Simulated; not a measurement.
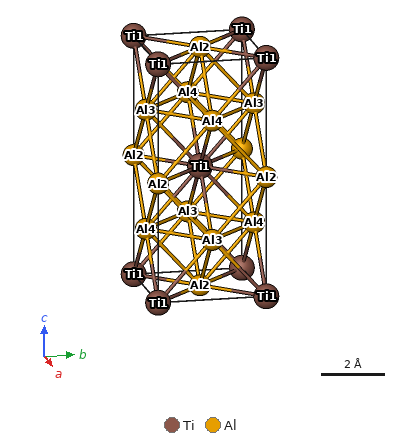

The input geometry (ball-and-stick view of the cell 2 times as large as that of the calculation, set on its symmetry axes, seen slightly off an axis; atoms are numbered from 1 in the order of the input).

Single-point calculation, with input and output: TiAl₃

- system: TiAl₃ (I4/mmm, 4 atoms in the cell)
- method: DFT, PBEsol, plane waves, PAW, no spin polarisation

The structure derives from a Materials Project entry. Figures and captions count atoms from 1; the log counts them from 0 in places.

### The input
```yaml
crystal:
  lattice:
    - [-1.784430619, 1.784430619, 3.9734658961]
    - [1.784430619, -1.784430619, 3.9734658961]
    - [1.784430619, 1.784430619, -3.9734658961]
  atoms:
    - { symbol: Ti, position: [0.0, 0.0, 0.0] }
    - { symbol: Al, position: [0.5, 0.5, 0.0] }
    - { symbol: Al, position: [0.75, 0.25, 0.5] }
    - { symbol: Al, position: [0.25, 0.75, 0.5] }
basis:
  ecutwfc: 420
kpoints:
  mp_grid: { grid: [16, 16, 16] }
hamiltonian:
  xc: pbesol
scf:
  occupations: { method: tetrahedron }
output:
  forces: true
  eigenvalues: true
  stress: true
```

Launched with:
```bash
dft run input.yaml --threads 1 --pin off --max-ram 3072MiB --backend cpu --events-out ev --progress --plain --runs-dir out
```

### What the program printed
```
Warning: output.forces, output.stress, relax.cell or npt_langevin: where a Kohn–Sham band that disperses or a degenerate level is filled in part under the method tetrahedron, the forces or the stress that this run publishes need not agree with its energy (scf.occupations.method in the input reference, under Limitations); prefer a smearing scheme for the forces or the stress
Engine: dft, x86_64-unknown-linux-gnu
Pseudopotentials: kind: paw
Pseudopotential: Ti, paw, valence charge 12, recommended cutoff 420 eV (normal), Ti.paw
Pseudopotential: Al, paw, valence charge 3, recommended cutoff 420 eV (normal), Al.paw
Functional definition: PBEsol
  exchange = pbesol_x
  correlation = pbesol_c
Crystal: 4 atoms, lattice volume = 50.609 Å³
Basis set: ecut = 420 eV, 997 PW (Γ), exchange–correlation on 64×64×64 points (8 copies of the dense FFT grid, shifted against one another)
Bands: 15, of which v1, the nominal top of the filled ones, is band 11 counted from 1 (10 counted from 0)
Symmetry: 16 space group operations
Space group: I4/mmm (ITA 139), of the structure as read, at distance tolerance 3.7e-5 Å
k-points: 349 of 4096
Non-local potential: Ti, projectors of the file, l = 0: 3, l = 1: 2, l = 2: 3, l = 3: 1
Non-local potential: Al, projectors of the file, l = 0: 2, l = 1: 2, l = 2: 1
PAW form: soft (Blöchl's): semilocal exchange-correlation on the pseudo side does not see the compensation charge
PAW frozen core: Ti, regenerated for the run's functional, and the local potential with it (the file was generated under x = pbe(κ = 0.804, μ = 0.2195149727645171), c = pbe(β = 0.06672455060314922))
PAW frozen core: Al, regenerated for the run's functional, and the local potential with it (the file was generated under x = pbe(κ = 0.804, μ = 0.2195149727645171), c = pbe(β = 0.06672455060314922))
PAW one-centre angular grid: Ti, 590 points (default); XC on 64 Gauss nodes
PAW one-centre angular grid: Al, 110 points (default); XC on 64 Gauss nodes
Initial density: superposition of atomic densities (neutral atoms: chi_scale 0, normalization atom), corrected by the library's trained network
Initial wavefunctions: pseudopotential atomic-orbital guess
Functional: x = pbesol(κ = 0.804, μ = 0.12345679012345678), c = pbesol(β = 0.046)
SCF iter   1: F=—  HF=-4048.093462 eV  |F-HF|=—  |Δ(HF+E_count)|=         —  Δρ=6.41e-3  dr2=1.46e-2  ethr=1.77e-3  ⟨swp⟩=6.4  Hψ=33163  notcnv=0
preconditioner: auto → Kerker (q_TF=auto, 2.356 Å⁻¹)  [metal: no gap  n_scr=10 (ndim 8)  ℏωp=18.8 eV  f_vac=0.000]
SCF iter   2: F=—  HF=-4048.090117 eV  |F-HF|=—  |Δ(HF+E_count)|=   3.34e-3  Δρ=2.38e-3  dr2=2.61e-3  ethr=6.94e-5  ⟨swp⟩=3.0  Hψ=13144  notcnv=0  defer=78
SCF iter   3: F=—  HF=-4048.089743 eV  |F-HF|=—  |Δ(HF+E_count)|=   3.74e-4  Δρ=1.41e-3  dr2=5.98e-4  ethr=1.24e-5  ⟨swp⟩=2.1  Hψ=7368  notcnv=0  defer=80
SCF iter   4: F=—  HF=-4048.089614 eV  |F-HF|=—  |Δ(HF+E_count)|=   1.30e-4  Δρ=3.58e-4  dr2=5.02e-5  ethr=2.85e-6  ⟨swp⟩=3.0  Hψ=8560  notcnv=0  defer=81
SCF iter   5: F=—  HF=-4048.089584 eV  |F-HF|=—  |Δ(HF+E_count)|=   2.99e-5  Δρ=4.05e-5  dr2=8.32e-7  ethr=2.39e-7  ⟨swp⟩=2.6  Hψ=8497  notcnv=0  defer=81
SCF iter   6: F=-4048.089584 eV  HF=-4048.089584 eV  |F-HF|=3.63e-9  |Δ(HF+E_count)|=   1.84e-7  Δρ=3.31e-6  dr2=6.48e-9  ethr=4.76e-10  ⟨swp⟩=4.4  Hψ=17662  notcnv=0
SCF 1 converged in 6 iterations: F = -4048.089584 eV  dr2 = 6.48e-9
  greatest PAW one-centre occupation: 0.999 electrons in one spin orbital (limit 2), on the Ti atom at site 0 (counted from 0), in its partial waves of l = 0
SCF converged after 6 iterations
Stability not checked: this state was not tested for a lower state beside it, because cold or Methfessel-Paxton smearing, or corrected tetrahedra, fill the levels in a way that the test cannot read (fill_not_monotonic; see scf.lower_state_search)
Free energy (F): -4048.089584 eV
Harris-Foulkes:  -4048.089584 eV  (|F-HF|=3.63e-9)
Internal energy: -4048.089584 eV  (E = F + TS)
E sigma→0 (E₀):  -4048.089584 eV
Entropy (-TS):   0.000000 eV (0.000 meV/atom)
Fermi energy:    12.246568 eV
--- Per-component energies (eV) ---
  E_band       = -94.552494
  E_kinetic    = 361.942455
  E_local      = -1085.365084  (includes V_loc(G=0)·N_el)
  E_nonlocal   = 45.323457
  E_hartree    = 494.608416
  E_xc         = -223.376494
  E_vxc        = -219.837311  (∫ρ·V_xc dr)
  E_paw        = -2390.517757  (= ΣΔE_a)
  E_vpaw       = -185.833485  (= ΣTr[D̂ρ^β])
  E_aug_tail   = 0.000106  (compensation charges beyond the density's cutoff)
  E_ewald      = -1250.901485
  E_core_change = 0.196801  (= ΣΔE_core)
  E_smearing   = 0.000000  (= −TS)
  E_closure    = -0.000000  (closes the sum)
  Σ components = -4048.089584   (vs F -4048.089584, Δ=0.00e0)
--- Forces (eV/Å), atoms counted from 1 ---
  atom   1  Ti    -0.00000000     0.00000000     0.00000000
  atom   2  Al    -0.00000000     0.00000000     0.00000000
  atom   3  Al     0.00000000     0.00000000     0.00000000
  atom   4  Al     0.00000000     0.00000000     0.00000000
  max |Σ_I F_I| component: 6.94e-18 eV/Å
--- Stress (GPa, compression-positive) ---
       34.548939       0.000000      -0.000000
        0.000000      34.548939      -0.000000
       -0.000000      -0.000000      35.519957
  P = ⅓ Tr σ = 34.8726 GPa (348.726 kbar)
--- Band table (eV; the first three rows and the last of 349) ---
  k-point 0: bands = ["-43.2639", "-19.7671", "-19.7671", "-19.6926", "1.0282", "9.2154", "9.4351", "10.3498", "10.7903", "10.7903", "13.2709", "14.5142", "14.5142", "14.5618", "16.1784"]
  k-point 1: bands = ["-43.2636", "-19.7700", "-19.7694", "-19.6922", "1.1241", "9.2971", "9.3076", "10.2851", "10.5602", "10.8819", "12.8486", "14.4897", "14.6153", "14.6715", "16.3734"]
  k-point 2: bands = ["-43.2626", "-19.7781", "-19.7759", "-19.6911", "1.4091", "9.0291", "9.5319", "10.0102", "10.1239", "11.0386", "11.9794", "14.4135", "14.8497", "14.8829", "16.6157"]
  k-point 348: bands = ["-43.2635", "-19.7678", "-19.7678", "-19.7036", "2.9517", "3.9398", "9.8126", "11.4513", "11.4513", "11.8862", "13.0301", "13.0301", "13.4637", "15.7360", "19.0536"]
```

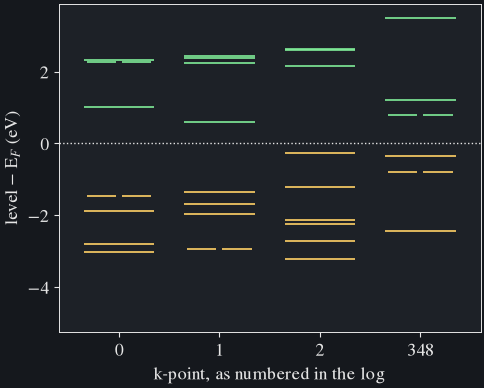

Kohn–Sham levels near the Fermi level (dotted) at the few k-points that the log prints; levels within 0.02 eV of each other stand side by side. The system is metallic on the full mesh.

### Key numbers

| quantity | value |
| --- | --- |
| outcome | converged |
| space group (tolerance 0.01 Å) | I4/mmm (139) |
| electrons treated | 21 |
| free energy | −4048.0896 eV |
| Fermi energy | 12.247 eV |
| gap on the k-point mesh | none (metallic) |
| pressure | 34.87 GPa |
| largest force (length of the vector) | under 0.001 eV/Å |
| hardware | 1 thread of Intel Xeon (Sapphire Rapids), 32 GiB of memory available, shared host |
| wall time | 10 s |
| peak memory | 0.55 GiB |

### Remarks

Settings chosen away from the usual ones: scf.occupations.width removed; scf.occupations.method set to tetrahedron (from fermi_dirac). Results for this metal are sensitive to the k-point mesh. The program warns: forces and stress from tetrahedron occupations may miss the slope of the energy. The cell is under a pressure of 35 GPa at this level, so it is not at its equilibrium volume.
